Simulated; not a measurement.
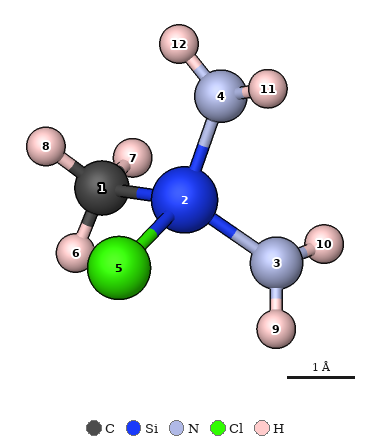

*The input geometry (ball-and-stick view, seen at a tilt; atoms are numbered from 1 in the order of the input).*

Bond lengths as drawn: Cl–Si 2.08 Å, C–H 1.09 Å, C–Si 1.86 Å, H–N 1.01 Å and N–Si 1.70 Å.

**Run report: CH$_{7}$ClN$_{2}$Si, molecular dynamics (part 1 of 2)**

The run: molecular dynamics of CH$_{7}$ClN$_{2}$Si. Method and program: RKS PBE/6-31G*.

The geometry comes from this level: PBE0-D4/def2-TZVP. Figures and captions count atoms from 1; the log counts them from 0 in places.

### What the program printed
```
Functional definition: PBE
  name "PBE"
  cite "Perdew, Burke & Ernzerhof, Phys. Rev. Lett. 77, 3865 (1996) doi:10.1103/PhysRevLett.77.3865"
  parent pbe
  parameter kappa = 0.804
  parameter beta = 0.06672455060314922
  exchange = pbe_x(kappa = kappa, mu = beta*pi^2/3)
  correlation = pbe_c(beta = beta)
1272 factors; their error is unknown
mean field evaluation 1: about -24501.2113 eV, gradient 9.4e1 eV
mean field evaluation 2: about -24465.5421 eV, gradient 1.5e2 eV
mean field evaluation 4: about -24519.0819 eV, gradient 9.8e0 eV
mean field evaluation 8: about -24519.3050 eV, gradient 2.3e-1 eV
mean field evaluation 16: about -24519.2319 eV, gradient 1.9e-4 eV
mean field -24519.23194940 eV, -901.0651544082 hartree, gradient 5.6e-5 eV, S^2 0.000000; 0 other end points of the search recorded, 0 dependent functions left out
the calculation of the forces begins
reference -24519.23198087 eV, -901.0651555645 hartree; 29, 29 occupied and 68, 68 virtual orbitals, 1272 factors
md step     0: t =     0.00 fs  T =   916.7 K  F+E_penalty+E_count = -24519.23194940 eV  E_kin = 1.421860 eV  (27 SCF iters)
these checks for a lower state are left out or cut short: starts, cluster_reference, orbital_swaps, neighbouring_geometries, increment
1272 factors; their error is unknown
mean field -24519.22184719 eV, -901.0647831586 hartree, gradient 7.3e-6 eV, S^2 0.000000; 0 other end points of the search recorded, 0 dependent functions left out
the calculation of the forces begins
reference -24519.22187860 eV, -901.0647843131 hartree; 29, 29 occupied and 68, 68 virtual orbitals, 1272 factors
md step     1: t =     0.50 fs  T =   915.4 K  F+E_penalty+E_count = -24519.22184719 eV  E_kin = 1.419831 eV  (30 SCF iters)
[... from here on the SCF iterations and repeated set-up lines of each step are left out, up to the last step ...]
md step     2: t =     1.00 fs  T =   851.4 K  F+E_penalty+E_count = -24519.18409682 eV  E_kin = 1.320692 eV  (30 SCF iters)
md step     3: t =     1.50 fs  T =   790.5 K  F+E_penalty+E_count = -24519.12617553 eV  E_kin = 1.226211 eV  (30 SCF iters)
md step     4: t =     2.00 fs  T =   742.0 K  F+E_penalty+E_count = -24519.05776337 eV  E_kin = 1.150866 eV  (30 SCF iters)
md step     5: t =     2.50 fs  T =   655.2 K  F+E_penalty+E_count = -24518.98439908 eV  E_kin = 1.016247 eV  (30 SCF iters)
md step     6: t =     3.00 fs  T =   645.8 K  F+E_penalty+E_count = -24518.91035497 eV  E_kin = 1.001689 eV  (30 SCF iters)
md step     7: t =     3.50 fs  T =   583.2 K  F+E_penalty+E_count = -24518.84617050 eV  E_kin = 0.904639 eV  (30 SCF iters)
md step     8: t =     4.00 fs  T =   538.0 K  F+E_penalty+E_count = -24518.79880857 eV  E_kin = 0.834553 eV  (30 SCF iters)
md step     9: t =     4.50 fs  T =   567.2 K  F+E_penalty+E_count = -24518.76578977 eV  E_kin = 0.879734 eV  (31 SCF iters)
md step    10: t =     5.00 fs  T =   559.6 K  F+E_penalty+E_count = -24518.74660454 eV  E_kin = 0.868074 eV  (30 SCF iters)
md step    11: t =     5.50 fs  T =   544.8 K  F+E_penalty+E_count = -24518.73856047 eV  E_kin = 0.845006 eV  (32 SCF iters)
md step    12: t =     6.00 fs  T =   540.9 K  F+E_penalty+E_count = -24518.73812797 eV  E_kin = 0.839063 eV  (31 SCF iters)
md step    13: t =     6.50 fs  T =   555.1 K  F+E_penalty+E_count = -24518.74425244 eV  E_kin = 0.861083 eV  (32 SCF iters)
md step    14: t =     7.00 fs  T =   555.8 K  F+E_penalty+E_count = -24518.75693651 eV  E_kin = 0.862044 eV  (31 SCF iters)
md step    15: t =     7.50 fs  T =   562.1 K  F+E_penalty+E_count = -24518.77353287 eV  E_kin = 0.871881 eV  (31 SCF iters)
md step    16: t =     8.00 fs  T =   520.0 K  F+E_penalty+E_count = -24518.79541461 eV  E_kin = 0.806642 eV  (31 SCF iters)
md step    17: t =     8.50 fs  T =   574.9 K  F+E_penalty+E_count = -24518.82684562 eV  E_kin = 0.891748 eV  (29 SCF iters)
md step    18: t =     9.00 fs  T =   587.2 K  F+E_penalty+E_count = -24518.85615573 eV  E_kin = 0.910786 eV  (30 SCF iters)
md step    19: t =     9.50 fs  T =   629.0 K  F+E_penalty+E_count = -24518.87130490 eV  E_kin = 0.975594 eV  (31 SCF iters)
md step    20: t =    10.00 fs  T =   619.9 K  F+E_penalty+E_count = -24518.86296111 eV  E_kin = 0.961481 eV  (31 SCF iters)
md step    21: t =    10.50 fs  T =   584.2 K  F+E_penalty+E_count = -24518.82806024 eV  E_kin = 0.906170 eV  (31 SCF iters)
md step    22: t =    11.00 fs  T =   584.3 K  F+E_penalty+E_count = -24518.78300490 eV  E_kin = 0.906341 eV  (30 SCF iters)
md step    23: t =    11.50 fs  T =   551.9 K  F+E_penalty+E_count = -24518.74538943 eV  E_kin = 0.856034 eV  (30 SCF iters)
md step    24: t =    12.00 fs  T =   524.4 K  F+E_penalty+E_count = -24518.72485631 eV  E_kin = 0.813350 eV  (31 SCF iters)
md step    25: t =    12.50 fs  T =   520.6 K  F+E_penalty+E_count = -24518.71901202 eV  E_kin = 0.807543 eV  (31 SCF iters)
md step    26: t =    13.00 fs  T =   546.5 K  F+E_penalty+E_count = -24518.71379778 eV  E_kin = 0.847677 eV  (32 SCF iters)
md step    27: t =    13.50 fs  T =   518.3 K  F+E_penalty+E_count = -24518.69614932 eV  E_kin = 0.803977 eV  (32 SCF iters)
md step    28: t =    14.00 fs  T =   475.3 K  F+E_penalty+E_count = -24518.66295426 eV  E_kin = 0.737285 eV  (32 SCF iters)
md step    29: t =    14.50 fs  T =   465.6 K  F+E_penalty+E_count = -24518.62346004 eV  E_kin = 0.722270 eV  (32 SCF iters)
these checks for a lower state are left out or cut short: starts, cluster_reference, orbital_swaps, neighbouring_geometries, increment
1272 factors; their error is unknown
mean field -24518.59237565 eV, -901.0416505065 hartree, gradient 1.2e-5 eV, S^2 0.000000; 0 other end points of the search recorded, 0 dependent functions left out
the calculation of the forces begins
reference -24518.59240664 eV, -901.0416516451 hartree; 29, 29 occupied and 68, 68 virtual orbitals, 1272 factors
1272 factors; their error is unknown
mean field evaluation 256: about -24518.6436 eV, gradient 3.2e0 eV
mean field -24518.59237565 eV, -901.0416505065 hartree, gradient 1.7e-5 eV, S^2 0.000000; 1 other end points of the search recorded, 0 dependent functions left out
the calculation of the forces begins
reference -24518.59240664 eV, -901.0416516450 hartree; 29, 29 occupied and 68, 68 virtual orbitals, 1272 factors
md step    30: t =    15.00 fs  T =   480.7 K  F+E_penalty+E_count = -24518.59237565 eV  E_kin = 0.745682 eV  (29 SCF iters)
```

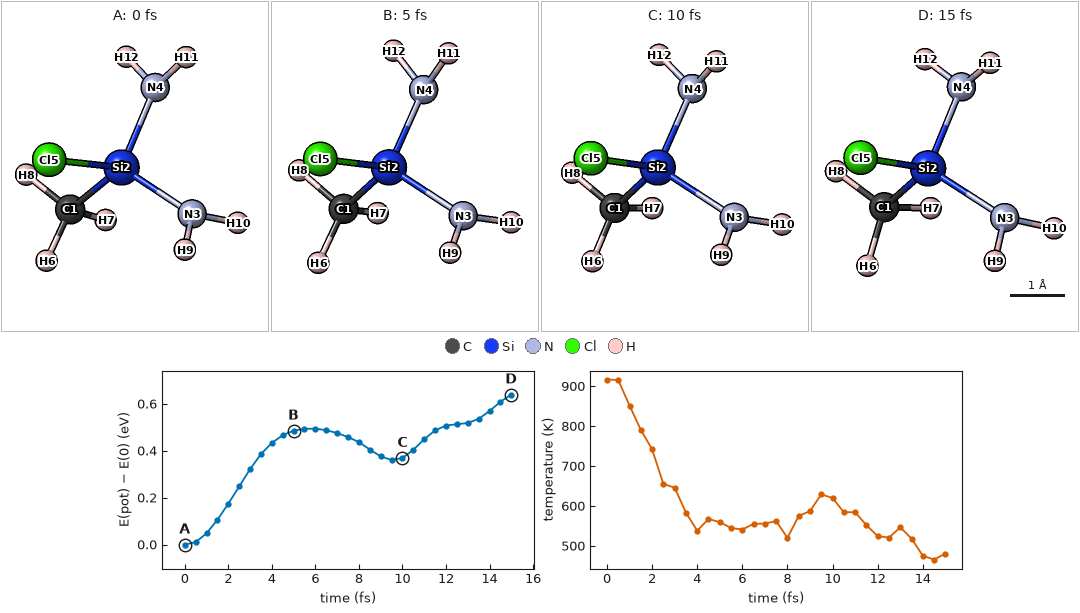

*Frames of the molecular dynamics (ball-and-stick, seen at a tilt) above the curves, on which the letters mark them.*

The trajectory kept here has 31 frames over 15 fs. The temperature starts at 917 K, ranges from 466 to 917 K and averages 547 K over the second half. The potential energy ends 0.640 eV above its first value. After an unweighted best fit of the last frame on the first, the root-mean-square displacement is 0.17 Å.

```
Total energy: -24518.59240664 eV, -901.0416516450 hartree
Atom 0 at    -0.826829     0.809303     1.098318 Å, force     0.199070     0.986381     0.010637 eV/Å
Atom 1 at    -0.006589     0.076931    -0.419363 Å, force     2.070381    -1.227297     2.041897 eV/Å
Atom 2 at     1.808015     0.143506    -0.477568 Å, force    -0.272118     0.938575    -0.493219 eV/Å
Atom 3 at    -0.471026    -1.618232    -0.201742 Å, force     2.746182     0.839627    -1.691701 eV/Å
Atom 4 at    -0.579609     0.934033    -2.162655 Å, force    -0.396472     0.678124    -1.081132 eV/Å
Atom 5 at    -0.515435     1.876216     1.319586 Å, force    -0.549470    -0.753442    -0.316622 eV/Å
Atom 6 at    -0.370573     0.194915     1.927797 Å, force    -0.954535     0.252167    -0.401385 eV/Å
Atom 7 at    -1.951312     0.732103     0.929298 Å, force     1.032117     0.047239     0.807309 eV/Å
Atom 8 at     2.271897     1.018386    -0.839115 Å, force    -0.866446    -0.976028     0.218956 eV/Å
Atom 9 at     2.496778    -0.298798     0.150340 Å, force    -0.860176    -0.108007     0.003826 eV/Å
Atom 10 at     0.017264    -2.113054    -1.019178 Å, force    -1.655020    -0.036852     1.374201 eV/Å
Atom 11 at    -1.449250    -1.756130     0.000397 Å, force    -0.493512    -0.640488    -0.472768 eV/Å
Dipole moment:     0.104448    -0.067139     0.255856 e Å
```

### Trajectory as extended XYZ (Å, eV, eV/Å), 31 frames, from step=0 to step=30
```
12
Properties=species:S:1:pos:R:3:forces:R:3 step=0 time_fs=0.0 energy=-24519.23195 temperature=916.7
C    -0.7381    0.9937    1.0033   -0.0500  -0.0032   0.0144
Si    0.0161    0.0070   -0.3772   -0.1527   0.1915   0.1395
N     1.7126   -0.0502   -0.5054    0.1541  -0.1719  -0.2089
N    -0.5222   -1.6004   -0.2200    0.1394  -0.2146   0.2943
Cl   -0.5583    0.9680   -2.1345   -0.1533   0.3006  -0.4992
H    -0.4364    2.0404    0.9301    0.0809   0.3437  -0.0057
H    -0.4134    0.6072    1.9729    0.0900  -0.1050   0.3188
H    -1.8300    0.9584    0.9658   -0.3637   0.0165   0.0254
H     2.2250    0.6507   -1.0117    0.3020   0.3928  -0.2869
H     2.2744   -0.5298    0.1774    0.3054  -0.2666   0.4016
H    -0.1965   -2.3021   -0.8655    0.1870  -0.3774  -0.3796
H    -1.4565   -1.7982    0.0989   -0.5391  -0.1062   0.1864
12
Properties=species:S:1:pos:R:3:forces:R:3 step=1 time_fs=0.5 energy=-24519.22185 temperature=915.4
C    -0.7364    0.9827    1.0048   -0.2741   0.3763   0.2663
Si    0.0128    0.0104   -0.3810    0.1226   0.1159   0.2309
N     1.7161   -0.0439   -0.5032    0.0623  -0.1274  -0.2202
N    -0.5185   -1.5963   -0.2171   -0.2819  -0.2005   0.5809
Cl   -0.5579    0.9656   -2.1342   -0.1872   0.3517  -0.5720
H    -0.4345    2.0444    0.9353   -0.0758  -0.1006   0.0620
H    -0.4254    0.5894    1.9849    0.0962  -0.0057   0.0603
H    -1.8380    0.9383    0.9693   -0.0572   0.0852  -0.0043
H     2.2168    0.6690   -1.0116    0.2840   0.2423  -0.1577
H     2.2770   -0.5297    0.1812    0.2439  -0.1402   0.2648
H    -0.2169   -2.2913   -0.8658    0.4944  -0.6794  -0.7511
H    -1.4608   -1.8122    0.0774   -0.4272   0.0822   0.2402
12
Properties=species:S:1:pos:R:3:forces:R:3 step=2 time_fs=1.0 energy=-24519.18410 temperature=851.4
C    -0.7348    0.9722    1.0065   -0.5322   0.7434   0.4866
Si    0.0094    0.0136   -0.3847    0.3817   0.0521   0.3122
N     1.7192   -0.0371   -0.5015    0.0002  -0.1519  -0.1561
N    -0.5147   -1.5925   -0.2139   -0.7486  -0.3016   0.8077
Cl   -0.5582    0.9631   -2.1342   -0.2200   0.4000  -0.6417
H    -0.4320    2.0495    0.9412   -0.2296  -0.5334   0.1202
H    -0.4365    0.5716    1.9948    0.1224   0.0790  -0.1485
H    -1.8473    0.9179    0.9756    0.2684   0.1617  -0.0410
H     2.2089    0.6865   -1.0112    0.2873   0.1220  -0.0529
H     2.2803   -0.5309    0.1849    0.1382   0.0234   0.0784
H    -0.2356   -2.2824   -0.8679    0.7390  -0.8841  -1.0341
H    -1.4669   -1.8256    0.0572   -0.2068   0.2895   0.2693
12
Properties=species:S:1:pos:R:3:forces:R:3 step=3 time_fs=1.5 energy=-24519.12618 temperature=790.5
C    -0.7335    0.9621    1.0084   -0.7742   1.0627   0.6904
Si    0.0059    0.0168   -0.3885    0.6272  -0.0031   0.3954
N     1.7223   -0.0304   -0.5000   -0.0246  -0.2145  -0.0456
N    -0.5111   -1.5890   -0.2107   -1.1636  -0.5538   0.8866
Cl   -0.5587    0.9609   -2.1345   -0.2511   0.4462  -0.7099
H    -0.4296    2.0544    0.9478   -0.3641  -0.9116   0.1640
H    -0.4454    0.5551    2.0038    0.1488   0.1518  -0.3312
H    -1.8567    0.8986    0.9831    0.5676   0.2344  -0.0771
H     2.2015    0.7028   -1.0117    0.2936   0.0053   0.0474
H     2.2849   -0.5334    0.1890   -0.0071   0.2211  -0.1507
H    -0.2517   -2.2754   -0.8733    0.9008  -0.9353  -1.1665
H    -1.4737   -1.8388    0.0377    0.0467   0.4968   0.2971
12
Properties=species:S:1:pos:R:3:forces:R:3 step=4 time_fs=2.0 energy=-24519.05776 temperature=742.0
C    -0.7325    0.9526    1.0110   -1.0510   1.2741   0.8578
Si    0.0026    0.0200   -0.3922    0.8575  -0.0649   0.4938
N     1.7257   -0.0239   -0.4981    0.0216  -0.2492   0.0561
N    -0.5080   -1.5858   -0.2072   -1.4295  -0.9094   0.7844
Cl   -0.5593    0.9587   -2.1347   -0.2805   0.4919  -0.7775
H    -0.4300    2.0564    0.9555   -0.4542  -1.1681   0.1929
H    -0.4539    0.5399    2.0120    0.1783   0.2082  -0.4784
H    -1.8668    0.8801    0.9901    0.8621   0.2997  -0.1081
H     2.1953    0.7196   -1.0129    0.2650  -0.1641   0.1824
H     2.2919   -0.5367    0.1938   -0.1873   0.4449  -0.4098
H    -0.2648   -2.2695   -0.8822    0.9887  -0.8357  -1.1418
H    -1.4791   -1.8506    0.0183    0.2292   0.6727   0.3482
12
Properties=species:S:1:pos:R:3:forces:R:3 step=5 time_fs=2.5 energy=-24518.98440 temperature=655.2
C    -0.7314    0.9442    1.0141   -1.3449   1.3876   0.9837
Si   -0.0004    0.0232   -0.3955    1.0646  -0.1224   0.5974
N     1.7291   -0.0181   -0.4962    0.0837  -0.2402   0.1167
N    -0.5053   -1.5828   -0.2036   -1.5287  -1.2936   0.5500
Cl   -0.5604    0.9564   -2.1349   -0.3066   0.5345  -0.8414
H    -0.4330    2.0562    0.9646   -0.5034  -1.3233   0.2135
H    -0.4629    0.5244    2.0187    0.2223   0.2532  -0.5794
H    -1.8768    0.8627    0.9980    1.1293   0.3589  -0.1450
H     2.1900    0.7371   -1.0135    0.2173  -0.3632   0.3351
H     2.2991   -0.5392    0.1993   -0.3564   0.6548  -0.6470
H    -0.2753   -2.2645   -0.8927    1.0350  -0.6471  -1.0120
H    -1.4813   -1.8605   -0.0004    0.2878   0.8007   0.4284
12
Properties=species:S:1:pos:R:3:forces:R:3 step=6 time_fs=3.0 energy=-24518.91035 temperature=645.8
C    -0.7301    0.9363    1.0175   -1.6128   1.4661   1.0834
Si   -0.0032    0.0262   -0.3989    1.2591  -0.1874   0.7049
N     1.7327   -0.0122   -0.4948    0.1186  -0.1854   0.1228
N    -0.5031   -1.5805   -0.2001   -1.4948  -1.6859   0.2078
Cl   -0.5615    0.9543   -2.1350   -0.3333   0.5771  -0.9071
H    -0.4368    2.0552    0.9746   -0.5348  -1.4465   0.2323
H    -0.4725    0.5077    2.0238    0.2795   0.2950  -0.6489
H    -1.8853    0.8461    1.0071    1.3467   0.4144  -0.1901
H     2.1862    0.7549   -1.0134    0.1585  -0.5662   0.4840
H     2.3064   -0.5402    0.2029   -0.4869   0.8186  -0.8228
H    -0.2818   -2.2610   -0.9048    1.0379  -0.3829  -0.7809
H    -1.4812   -1.8687   -0.0182    0.2622   0.8833   0.5145
12
Properties=species:S:1:pos:R:3:forces:R:3 step=7 time_fs=3.5 energy=-24518.84617 temperature=583.2
C    -0.7289    0.9286    1.0214   -1.8280   1.4746   1.1429
Si   -0.0060    0.0292   -0.4020    1.4467  -0.2669   0.8092
N     1.7367   -0.0066   -0.4940    0.0847  -0.1011   0.0807
N    -0.5014   -1.5789   -0.1966   -1.3794  -2.0896  -0.2235
Cl   -0.5626    0.9525   -2.1350   -0.3599   0.6182  -0.9707
H    -0.4414    2.0508    0.9856   -0.5409  -1.4919   0.2482
H    -0.4825    0.4893    2.0270    0.3450   0.3284  -0.6798
H    -1.8908    0.8300    1.0155    1.4822   0.4637  -0.2340
H     2.1832    0.7711   -1.0138    0.1106  -0.7418   0.6092
H     2.3132   -0.5394    0.2039   -0.5620   0.9225  -0.9227
H    -0.2853   -2.2598   -0.9182    1.0003  -0.0498  -0.4525
H    -1.4805   -1.8752   -0.0353    0.2007   0.9338   0.5928
12
Properties=species:S:1:pos:R:3:forces:R:3 step=8 time_fs=4.0 energy=-24518.79881 temperature=538.0
C    -0.7280    0.9212    1.0252   -1.9694   1.3792   1.1840
Si   -0.0085    0.0320   -0.4050    1.6221  -0.3537   0.9096
N     1.7406   -0.0015   -0.4934   -0.0012   0.0270  -0.0210
N    -0.4999   -1.5777   -0.1929   -1.2251  -2.4948  -0.7009
Cl   -0.5636    0.9508   -2.1350   -0.3848   0.6572  -1.0315
H    -0.4478    2.0422    0.9969   -0.5143  -1.4313   0.2633
H    -0.4915    0.4696    2.0285    0.4112   0.3626  -0.6952
H    -1.8919    0.8142    1.0233    1.5134   0.5040  -0.2763
H     2.1805    0.7855   -1.0145    0.0701  -0.8916   0.7117
H     2.3198   -0.5361    0.2023   -0.5823   0.9583  -0.9403
H    -0.2853   -2.2615   -0.9318    0.9244   0.3251  -0.0540
H    -1.4796   -1.8795   -0.0503    0.1360   0.9581   0.6505
12
Properties=species:S:1:pos:R:3:forces:R:3 step=9 time_fs=4.5 energy=-24518.76579 temperature=567.2
C    -0.7276    0.9141    1.0295   -2.0537   1.2047   1.2160
Si   -0.0109    0.0349   -0.4078    1.7902  -0.4460   1.0155
N     1.7445    0.0036   -0.4927   -0.1292   0.1935  -0.1730
N    -0.4984   -1.5768   -0.1893   -1.0070  -2.8224  -1.1607
Cl   -0.5648    0.9492   -2.1350   -0.4099   0.6958  -1.0917
H    -0.4556    2.0301    1.0083   -0.4636  -1.2810   0.2772
H    -0.4996    0.4504    2.0298    0.4765   0.3925  -0.7060
H    -1.8898    0.7991    1.0320    1.4675   0.5342  -0.3197
H     2.1790    0.7992   -1.0142    0.0290  -1.0220   0.7955
H     2.3256   -0.5305    0.1986   -0.5539   0.9352  -0.8876
H    -0.2814   -2.2641   -0.9448    0.8217   0.6745   0.3452
H    -1.4773   -1.8805   -0.0624    0.0323   0.9408   0.6893
12
Properties=species:S:1:pos:R:3:forces:R:3 step=10 time_fs=5.0 energy=-24518.74661 temperature=559.6
C    -0.7282    0.9071    1.0339   -2.0443   0.9477   1.2800
Si   -0.0133    0.0377   -0.4102    1.9539  -0.5225   1.1176
N     1.7487    0.0094   -0.4923   -0.3329   0.3533  -0.3414
N    -0.4968   -1.5760   -0.1860   -0.7671  -3.0619  -1.5597
Cl   -0.5661    0.9474   -2.1352   -0.4343   0.7314  -1.1465
H    -0.4647    2.0151    1.0219   -0.3935  -1.0474   0.2800
H    -0.5058    0.4320    2.0323    0.5249   0.4277  -0.7490
H    -1.8843    0.7848    1.0410    1.3294   0.5507  -0.3590
H     2.1781    0.8125   -1.0115    0.0099  -1.1009   0.8399
H     2.3295   -0.5234    0.1935   -0.4714   0.8623  -0.7729
H    -0.2748   -2.2655   -0.9573    0.7063   0.9621   0.7021
H    -1.4747   -1.8792   -0.0718   -0.0809   0.8975   0.7089
12
Properties=species:S:1:pos:R:3:forces:R:3 step=11 time_fs=5.5 energy=-24518.73856 temperature=544.8
C    -0.7297    0.9004    1.0378   -1.9499   0.6458   1.3800
Si   -0.0153    0.0402   -0.4121    2.1145  -0.5876   1.2072
N     1.7532    0.0154   -0.4921   -0.5915   0.4978  -0.5140
N    -0.4955   -1.5755   -0.1838   -0.5454  -3.2250  -1.8922
Cl   -0.5676    0.9455   -2.1352   -0.4563   0.7633  -1.1963
H    -0.4750    1.9987    1.0381   -0.3069  -0.7562   0.2676
H    -0.5099    0.4146    2.0350    0.5489   0.4647  -0.8197
H    -1.8764    0.7725    1.0482    1.1140   0.5457  -0.3864
H     2.1777    0.8246   -1.0073    0.0105  -1.1262   0.8445
H     2.3337   -0.5150    0.1863   -0.3548   0.7477  -0.6105
H    -0.2665   -2.2649   -0.9707    0.5722   1.1886   1.0192
H    -1.4728   -1.8762   -0.0775   -0.1555   0.8415   0.7006
```

Time and hardware: the run behind this (12 atoms in its input) took 31 s (wall time) on 4 threads of Arm Neoverse V2. Command: `dft run in.yaml --threads 4 --pin off --events-out ev --progress --plain --max-ram 10444MiB`. The host was shared, so the time is rough. The program was a development build.
